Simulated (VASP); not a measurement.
## MnGa4: the relaxed cell at several levels

Aim: relax MnGa4 with several functionals and dispersion schemes, and compare the cells. The levels: LDA, PBEsol, r2SCAN, r2SCAN + rVV10, AM05, PBEsol + D3(BJ) and vdW-DF-cx. The start is a computed cell from the Materials Project.

Method: LDA, spin-polarised from a ferromagnetic start (one magnetic atom a cell); plane waves and PAW (Mn_pv, Ga_d), in the first sound run; inputs show where later runs differ, in VASP 6.6.1.

## Step 1: Set-up

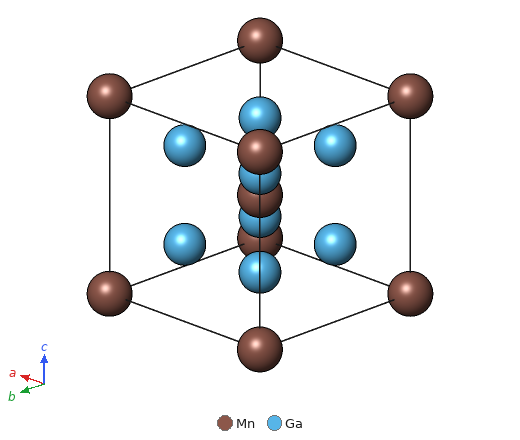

Start, viewed from a free direction; manganese brown, gallium blue. This picture shows the conventional cell, with its axes. Some periodic images of atoms are drawn too.

As a file:

```
Mn Ga
1.0
    -2.77186    2.77186    2.77186
     2.77186   -2.77186    2.77186
     2.77186    2.77186   -2.77186
Mn Ga
1 4
Cartesian
  0.0000 0.0000 0.0000
  1.3859 1.3859 -1.3859
  1.3859 -1.3859 1.3859
  -1.3859 1.3859 1.3859
  1.3859 1.3859 1.3859
```

## Step 2: Magnetic order: ferromagnetic

The properties of a magnet depend on its order, so a few collinear patterns are compared first on the cell as listed, beginning with all moments parallel. LDA, the lowest rung, knows the local density alone.

Contents of INCAR:

```
SYSTEM = MnGa4
PREC = Accurate
ENCUT = 400
EDIFF = 1E-06
NELM = 100
ISMEAR = -1
SIGMA = 0.05
LREAL = .FALSE.
ALGO = Normal
GGA = CA
NBANDS = 45
ISPIN = 2
MAGMOM = 4 0 0 0 0
LASPH = .TRUE.
LMAXMIX = 4
LORBIT = 11
LWAVE = .FALSE.
LCHARG = .FALSE.
KPAR = 8
ISIF = 2
```

Contents of POSCAR:

```
MnGa4
1.0
   -2.7718643900      2.7718643900      2.7718643900
    2.7718643900     -2.7718643900      2.7718643900
    2.7718643900      2.7718643900     -2.7718643900
Mn Ga
1 4
Direct
    0.0000000000      0.0000000000      0.0000000000
    0.0000000000      0.0000000000      0.5000000000
    0.0000000000      0.5000000000      0.0000000000
    0.5000000000      0.0000000000      0.0000000000
    0.5000000000      0.5000000000      0.5000000000
```

Contents of KPOINTS:

```
Automatic mesh
0
Gamma
6 6 6
0 0 0
```

The projector-augmented-wave data sets are Mn_pv and Ga_d (PBE family, release 64).

Launch:

```sh
mpirun -np 8 vasp_std
```

What it wrote:

```text
[banner, memory and clock lines left out]
running    8 mpi-ranks, on    1 nodes
 distrk:  each k-point on    1 cores,    8 groups
 distr:  one band on    1 cores,    1 groups

 POSCAR found type information on POSCAR MnGa
 POSCAR found :  2 types and       5 ions
|                                                                             |
|           W    W    AA    RRRRR   N    N  II  N    N   GGGG   !!!           |
|           W    W   A  A   R    R  NN   N  II  NN   N  G    G  !!!           |
|           W    W  A    A  R    R  N N  N  II  N N  N  G       !!!           |
|           W WW W  AAAAAA  RRRRR   N  N N  II  N  N N  G  GGG   !            |
|           WW  WW  A    A  R   R   N   NN  II  N   NN  G    G                |
|           W    W  A    A  R    R  N    N  II  N    N   GGGG   !!!           |
|                                                                             |
|     For optimal performance we recommend to set                             |
|       NCORE = 2 up to number-of-cores-per-socket                            |
|     NCORE specifies how many cores store one orbital (NPAR=cpu/NCORE).      |
|     This setting can greatly improve the performance of VASP for DFT.       |
|     The default, NCORE=1 might be grossly inefficient on modern             |
|     multi-core architectures or massively parallel machines. Do your        |
|     Unfortunately you need to use the default for GW and RPA                |
|     calculations (for HF NCORE is supported but not extensively tested      |
|     yet).                                                                   |
|                                                                             |

|                                                                             |
|               ----> ADVICE to this user running VASP <----                  |
|                                                                             |
|     You enforced a specific xc type in the INCAR file but a different       |
|     [... a line on the potential file left out ...]
|     I HOPE YOU KNOW WHAT YOU ARE DOING!                                     |
|                                                                             |

 LDA part: xc-table for (Slater(with rela. corr.)+CA(PZ))
 , standard interpolation
 POSCAR, INCAR and KPOINTS ok, starting setup
 FFT: planning ... GRIDC
 FFT: planning ... GRID_SOFT
 FFT: planning ... GRID
 WAVECAR not read
 entering main loop
       N       E                     dE             d eps       ncg     rms          rms(c)
DAV:   1     0.533091350431E+03    0.53309E+03   -0.26327E+04  3234   0.229E+03
DAV:   2     0.514524456320E+02   -0.48164E+03   -0.45586E+03  2912   0.552E+02
DAV:   3    -0.231566377288E+02   -0.74609E+02   -0.72572E+02  3223   0.169E+02
DAV:   4    -0.260769077133E+02   -0.29203E+01   -0.29051E+01  3474   0.377E+01
DAV:   5    -0.261465943985E+02   -0.69687E-01   -0.69663E-01  3747   0.548E+00    0.207E+01
DAV:   6    -0.300040861348E+02   -0.38575E+01   -0.11754E+01  3094   0.278E+01    0.225E+01
DAV:   7    -0.260143695356E+02    0.39897E+01   -0.87331E+00  3126   0.262E+01    0.730E+00
DAV:   8    -0.257132897686E+02    0.30108E+00   -0.10833E+00  3023   0.640E+00    0.332E+00
DAV:   9    -0.256909707991E+02    0.22319E-01   -0.10795E-01  3351   0.179E+00    0.911E-01
DAV:  10    -0.256806853576E+02    0.10285E-01   -0.32054E-02  3395   0.119E+00    0.508E-01
DAV:  11    -0.256812233275E+02   -0.53797E-03   -0.50231E-03  3157   0.555E-01    0.192E-01
DAV:  12    -0.256812100500E+02    0.13277E-04   -0.32690E-04  3764   0.111E-01    0.604E-02
DAV:  13    -0.256812091305E+02    0.91951E-06   -0.28490E-05  3793   0.367E-02    0.168E-02
DAV:  14    -0.256812092006E+02   -0.70102E-07   -0.31502E-06  2541   0.125E-02
   1 F= -.25681209E+02 E0= -.25672531E+02  d E =-.173570E-01  mag=     0.3320
```

Run time: 11 s. Hardware: 8 MPI ranks of AMD EPYC 7R43, shared host; peak memory 1.5 GiB.

Lines that name or quote the potential files are left out of all logs, and their timing lines are given in words.

From OUTCAR (step 2):

```text
ion  position               nearest neighbor table
   1  0.000  0.000  0.000-   2 2.40   3 2.40   4 2.40   5 2.40   2 2.40   3 2.40   4 2.40   5 2.40

  LATTYP: Found a body centered cubic cell.
 ALAT       =     5.5437287800

 Subroutine GETGRP returns: Found 48 space group operations
 (whereof 48 operations were pure point group operations)

The static configuration has the point symmetry O_h .

 Found     16 irreducible k-points:

   k-points           NKPTS =     16   k-points in BZ     NKDIM =     16   number of bands    NBANDS=     45

   dimension x,y,z NGX =    32 NGY =   32 NGZ =   32
   dimension x,y,z NGXF=    64 NGYF=   64 NGZF=   64

   ENCUT  =  400.0 eV  29.40 Ry    5.42 a.u.   7.83  7.83  7.83*2*pi/ulx,y,z

   NELECT =      65.0000    total number of electrons

 k-points in reciprocal lattice and weights: Automatic mesh
   0.00000000  0.00000000  0.00000000       0.005
   0.16666667  0.00000000  0.00000000       0.056
   0.33333333  0.00000000  0.00000000       0.056
   0.50000000  0.00000000  0.00000000       0.028
   0.16666667  0.16666667  0.00000000       0.111
   0.33333333  0.16666667  0.00000000       0.222
   0.33333333  0.33333333  0.00000000       0.037
   0.16666667  0.16666667  0.16666667       0.037
   0.33333333  0.16666667  0.16666667       0.056
[...]
0.50000000  0.50000000  0.33333333       0.056
   0.50000000  0.50000000  0.50000000       0.005

 average (electrostatic) potential at core
       1 -68.1035       2 -63.9708       3 -63.9708       4 -63.9708       5 -63.9708

 E-fermi :   5.9893

 spin component 1
 k-point     1 :       0.0000    0.0000    0.0000
  band No.  band energies     occupation
    ...
     31       4.6630      1.00000
     32       4.6630      1.00000
     33       4.8134      1.00000
     34       4.8134      1.00000
     35       4.8134      1.00000
     36       7.3145      0.00000
     37       7.3145      0.00000
     38       7.3145      0.00000
     39       9.6532      0.00000
     40      10.3441      0.00000
    ...

 k-point     2 :       0.1667    0.0000    0.0000
  band No.  band energies     occupation
    ...
     31       4.1187      1.00000
     32       4.3079      1.00000
     33       5.3456      1.00000
     34       5.4986      0.99995
     35       5.6184      0.99940
     36       7.5810      0.00000
     37       7.8149      0.00000
     38       7.9694      0.00000
     39      10.5273      0.00000
     40      10.8589      0.00000
    ...

 k-point     3 :       0.3333    0.0000    0.0000
  band No.  band energies     occupation
    ...
     28       2.7716      1.00000
     29       3.7380      1.00000
     30       3.9300      1.00000
     31       4.0728      1.00000
     32       4.2389      1.00000
     33       6.1714      0.02548
     34       6.2310      0.00789
     35       6.2394      0.00667
     36       8.2182      0.00000
     37       8.9175      0.00000
    ...

 k-point     4 :       0.5000    0.0000    0.0000
  band No.  band energies     occupation
    ...
     28       2.5094      1.00000
     29       3.5932      1.00000
     30       3.8717      1.00000
     31       4.1248      1.00000
     32       4.2434      1.00000
     33       6.3549      0.00067
     34       6.3938      0.00031
     35       7.0440      0.00000
     36       8.4602      0.00000
     37       8.6550      0.00000
    ...

 k-point     5 :       0.1667    0.1667    0.0000
  band No.  band energies     occupation
    ...
     29       3.7163      1.00000
     30       3.9905      1.00000
     31       4.0011      1.00000
     32       4.4416      1.00000
     33       5.6960      0.99717
     34       6.2305      0.00796
     35       6.3523      0.00070
     36       7.8670      0.00000
     37       8.5340      0.00000
     38       8.8173      0.00000
    ...

 k-point     6 :       0.3333    0.1667    0.0000
  band No.  band energies     occupation
    ...
     28       3.1752      1.00000
     29       3.7650      1.00000
     30       3.9023      1.00000
     31       4.0504      1.00000
     32       4.3168      1.00000
     33       6.2325      0.00766
     34       6.6642      0.00000
     35       6.9990      0.00000
     36       7.8610      0.00000
     37       9.2448      0.00000
    ...

  Total       -3.0066693     -3.0066693     -3.0066693      0.0000000      0.0000000      0.0000000
  in kB      -56.5483991    -56.5483991    -56.5483991      0.0000000      0.0000000      0.0000000
  external PRESSURE =     -56.5483991 kB  Pullay stress =       0.0000000 kB

  energy-cutoff  :      400.00
  volume of cell :       85.19
      direct lattice vectors                 reciprocal lattice vectors
    -2.771864390  2.771864390  2.771864390     0.000000000  0.180384005  0.180384005
     2.771864390 -2.771864390  2.771864390     0.180384005  0.000000000  0.180384005
     2.771864390  2.771864390 -2.771864390     0.180384005  0.180384005  0.000000000

 POSITION                                       TOTAL-FORCE (eV/Angst)
 -----------------------------------------------------------------------------------
      0.00000      0.00000      0.00000        -0.000000      0.000000     -0.000000
      1.38593      1.38593     -1.38593         0.000000     -0.000000      0.000000
      1.38593     -1.38593      1.38593        -0.000000     -0.000000      0.000000
     -1.38593      1.38593      1.38593         0.000000     -0.000000     -0.000000
      1.38593      1.38593      1.38593        -0.000000      0.000000     -0.000000
 -----------------------------------------------------------------------------------
    total drift:                               -0.000000     -0.000000      0.000000

  FREE ENERGIE OF THE ION-ELECTRON SYSTEM (eV)
  ---------------------------------------------------
  free  energy   TOTEN  =       -25.6812092006 eV

  energy  without entropy=      -25.6638521978  energy(sigma->0) =      -25.67253070

 total charge
# of ion       s       p       d       tot
------------------------------------------
    1        0.336   6.362   5.352  12.050
    2        0.957   0.753   9.974  11.684
    3        0.957   0.753   9.974  11.684
    4        0.957   0.753   9.974  11.684
    5        0.957   0.753   9.974  11.684
--------------------------------------------------
tot          4.163   9.375  45.250  58.788

 magnetization (x)
# of ion       s       p       d       tot
------------------------------------------
    1        0.001  -0.000   0.374   0.374
    2       -0.004  -0.006  -0.001  -0.011
    3       -0.004  -0.006  -0.001  -0.011
    4       -0.004  -0.006  -0.001  -0.011
    5       -0.004  -0.006  -0.001  -0.011
--------------------------------------------------
tot         -0.015  -0.026   0.371   0.330

[... 6 further parts left out ...]
```

The k-mesh is coarse for a metal. The PAW data sets were made with PBE, though LDA sets exist; this is a small mismatch. At this level the cell is under a tension of 5.7 GPa, so at these settings it is away from equilibrium.

This step gave:

```yaml
scf_cycles: 14
electrons: 65
bands: 45
irreducible_k_points: 16
symmetry_operations: 48
free_energy_toten: -25.68 eV
energy_at_zero_smearing: -25.67 eV
fermi_energy: 5.989 eV
pressure: -5.655 GPa
moment_of_the_cell_from_the_last_line_of_the_log: 0.332 μB
metallic: yes
```

Spin moment in the PAW sphere by atom:

```tsv
atom	spin moment in the PAW sphere (μB)
Mn1	0.374
Ga2	-0.011
Ga3	-0.011
Ga4	-0.011
Ga5	-0.011
```

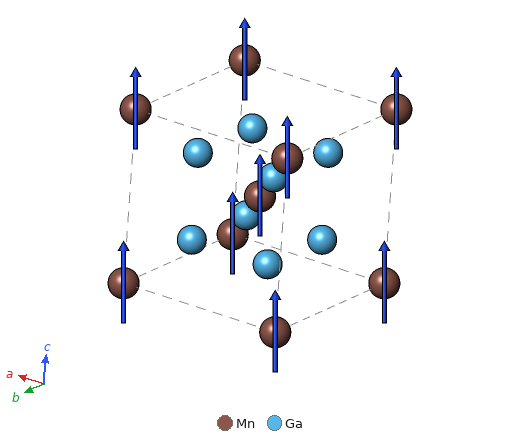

Spin moment in the PAW sphere as arrows, the longest 0.374 μB. Up and down stand for the sign. Arrows give size and sign along the axis of quantisation, drawn up and down the page. Some periodic images of atoms are drawn too.

The run ends ferromagnetic with a largest moment of 0.37 μB, and the mesh shows no gap.

[end of part 1 of 5]

[Lines on the potential files, build, host, timing and source positions are cut from VASP's logs without a mark.]

[Logs are printed without paths, hosts, clocks, repeated set-up lines and the standing remarks that a program may print on its own settings, such as how far it seeks lower states.]

[Hosts, paths, dates, database ids (printed as entryN), source tags and the programs' standing remarks are cut or masked in the printed files.]

[A measured line is paired with the nearest computed mode of its activity, which favours agreement.]

[In band tables of VASP the shares of atoms and orbitals are scaled to a sum of 1 inside the atoms' spheres.]
